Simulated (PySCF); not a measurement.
**SVWN5/STO-6G run of SiF2 (SMILES F[Si]F)**

Aim: the vertical ionisation energy of SiF2 at SVWN5/STO-6G, from 2 runs. The job is set up through a Python script.

The results are computed with PySCF 2.14.0.

8 further runs of the same task are left out: 8 set aside as unsound or not needed.

## Step 1: The molecule

SiF2: 3 atoms, total charge 0, spin state singlet. As SMILES, `F[Si]F`. The shape is that of a PBE0-D4/def2-TZVP optimisation.

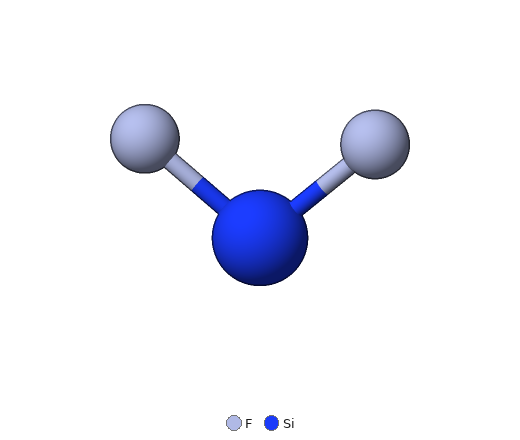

Viewed from a chosen angle; fluorine light blue, silicon blue.

## Step 2: A single-point energy at SVWN5/STO-6G

Input file run.py:

```python
from pyscf import gto, dft

molecule = gto.M(
    atom='''
F        0.166300       1.246800       0.229400
Si      -0.594900      -0.046400      -0.330100
F        0.428600      -1.200400       0.100700
''',
    max_memory=1860,
    basis='sto-6g',
    verbose=4,
    charge=0,
)

myscf = dft.RKS(molecule, xc='svwn')
myscf.conv_tol = 1e-10
myscf.grids.level = 5
myscf.kernel()
if not myscf.converged:
    myscf = myscf.newton().run(myscf.mo_coeff, myscf.mo_occ)

e_final = myscf.e_tot
print(f'total energy: {e_final:.8f} hartree')
```

Command:

```sh
$ OMP_NUM_THREADS=1 python run.py
```

The program printed:

```text
PySCF version 2.14.0

[INPUT] num. atoms = 3
[INPUT] num. electrons = 32
[INPUT] charge = 0
[INPUT] spin (= nelec alpha-beta = 2S) = 0
[INPUT] symmetry False subgroup None
[INPUT] Mole.unit = angstrom
[INPUT] Symbol           X                Y                Z      unit          X                Y                Z       unit  Magmom
[INPUT]  1 F      0.166300000000   1.246800000000   0.229400000000 AA    0.314261454515   2.356110532108   0.433503172975 Bohr   0.0
[INPUT]  2 Si    -0.594900000000  -0.046400000000  -0.330100000000 AA   -1.124198071504  -0.087683292180  -0.623798593719 Bohr   0.0
[INPUT]  3 F      0.428600000000  -1.200400000000   0.100700000000 AA    0.809936616989  -2.268427239928   0.190295420744 Bohr   0.0

nuclear repulsion = 100.658413652761
number of shells = 11
number of NR pGTOs = 114
number of NR cGTOs = 19
basis = sto-6g
ecp = {}

******** <class 'pyscf.dft.rks.RKS'> ********
method = RKS
initial guess = minao
damping factor = 0
level_shift factor = 0
DIIS = <class 'pyscf.scf.diis.CDIIS'>
diis_start_cycle = 1
diis_space = 8
diis_damp = 0
SCF conv_tol = 1e-10
SCF conv_tol_grad = None
SCF max_cycles = 50
direct_scf = True
direct_scf_tol = 1e-13
XC library pyscf.dft.libxc version 7.0.0
    S. Lehtola, C. Steigemann, M. J.T. Oliveira, and M. A.L. Marques.,  SoftwareX 7, 1–5 (2018)
XC functionals = svwn
    P. A. M. Dirac.,  Math. Proc. Cambridge Philos. Soc. 26, 376 (1930)
    F. Bloch.,  Z. Phys. 57, 545 (1929)
    S. H. Vosko, L. Wilk, and M. Nusair.,  Can. J. Phys. 58, 1200 (1980)
radial grids:
    Treutler-Ahlrichs [JCP 102, 346 (1995); DOI:10.1063/1.469408] (M4) radial grids

becke partition: Becke, JCP 88, 2547 (1988); DOI:10.1063/1.454033
pruning grids: <function nwchem_prune>
grids dens level: 5
symmetrized grids: False
atomic radii adjust function: <function treutler_atomic_radii_adjust>
small_rho_cutoff = 0
Set gradient conv threshold to 1e-05
Initial guess from minao.
tot grids = 131312
init E= -484.694967069252
  HOMO = -0.252382222968669  LUMO = -0.0551001611321572  gap/eV = 5.36832
cycle= 1 E= -484.430689546727  delta_E= 0.264  |g|= 0.557  |ddm|= 2.14
  HOMO = 0.048962785883991  LUMO = 0.120895235868255  gap/eV = 1.95738
cycle= 2 E= -483.741050877526  delta_E= 0.69  |g|= 1.49  |ddm|= 2.82
  HOMO = -0.0621057011069968  LUMO = 0.078673656274821  gap/eV = 3.83080
cycle= 3 E= -484.58496276156  delta_E= -0.844  |g|= 0.0449  |ddm|= 1.94
  HOMO = -0.0677001422707536  LUMO = 0.0756368666775672  gap/eV = 3.90040
cycle= 4 E= -484.585606420502  delta_E= -0.000644  |g|= 0.013  |ddm|= 0.0467
  HOMO = -0.068120699216534  LUMO = 0.0754187315093914  gap/eV = 3.90591
cycle= 5 E= -484.585668438182  delta_E= -6.2e-05  |g|= 0.00355  |ddm|= 0.0144
  HOMO = -0.0682474185620403  LUMO = 0.0754819069533879  gap/eV = 3.91107
cycle= 6 E= -484.585673038502  delta_E= -4.6e-06  |g|= 0.00105  |ddm|= 0.00541
  HOMO = -0.0682546525823188  LUMO = 0.0754885544757035  gap/eV = 3.91145
cycle= 7 E= -484.585673444484  delta_E= -4.06e-07  |g|= 0.000166  |ddm|= 0.00163
  HOMO = -0.0682453909510544  LUMO = 0.075488098001477  gap/eV = 3.91119
cycle= 8 E= -484.585673455705  delta_E= -1.12e-08  |g|= 1.66e-06  |ddm|= 0.000249
  HOMO = -0.0682453537565499  LUMO = 0.075488097634348  gap/eV = 3.91119
cycle= 9 E= -484.585673455705  delta_E= -6.82e-13  |g|= 3.09e-08  |ddm|= 2.53e-06
  HOMO = -0.0682453458557009  LUMO = 0.0754880995014195  gap/eV = 3.91119
Extra cycle  E= -484.585673455705  delta_E= 4.55e-13  |g|= 5.59e-08  |ddm|= 1.42e-07
converged SCF energy = -484.585673455705
total energy: -484.58567346 hartree
```

Wall time 1.4 s (1 thread of Intel Xeon 6975P-C (Granite Rapids), shared host); peak memory 0.14 GiB.

## Step 3: The doublet cation, same level

Input file calc.py:

```python
from pyscf import gto, dft

system = gto.M(
    atom='''
F        0.166300       1.246800       0.229400
Si      -0.594900      -0.046400      -0.330100
F        0.428600      -1.200400       0.100700
''',
    max_memory=1860,
    spin=1,
    verbose=3,
    basis='sto-6g',
    charge=1,
)

myscf = dft.UKS(system, xc='svwn')
myscf.conv_tol = 1e-10
myscf.grids.level = 5
myscf.kernel()
if not myscf.converged:
    myscf = myscf.newton().run(myscf.mo_coeff, myscf.mo_occ)

etot = myscf.e_tot
print('E = %.10f Eh' % etot)
```

Command:

```sh
$ OMP_NUM_THREADS=1 python calc.py
```

The program printed:

```text
converged SCF energy = -484.331239635242  <S^2> = 0.75085475  2S+1 = 2.0008546
E = -484.3312396352 Eh
```

Run time: 1.8 s. Hardware: 1 thread of Intel Xeon 6975P-C (Granite Rapids), shared host; peak memory 0.14 GiB.

## Step 4: Results

At SVWN5/STO-6G:

| quantity | value |
| --- | --- |
| singlet SiF2: total energy | -484.58567 Eh |
| singlet SiF2: dipole moment | 0.04 D |
| singlet SiF2: HOMO energy | -1.86 eV |
| singlet SiF2: LUMO energy | 2.05 eV |
| singlet SiF2: HOMO–LUMO gap | 3.91 eV |
| doublet cation: total energy | -484.33124 Eh |
| doublet cation: HOMO energy (highest over α and β) | -12.93 eV |
| doublet cation: LUMO energy (lowest over α and β) | -11.92 eV |
| doublet cation: ⟨S²⟩ | 0.751 |
| vertical ionisation energy (to the doublet cation) | 6.923 eV |

Removing an electron at fixed nuclei costs 6.92 eV (160 kcal/mol). −ε(HOMO) before ionisation, 1.86 eV, is 5.07 eV below this ionisation energy. In a minimal basis such a difference can be off by several eV, whatever the method.
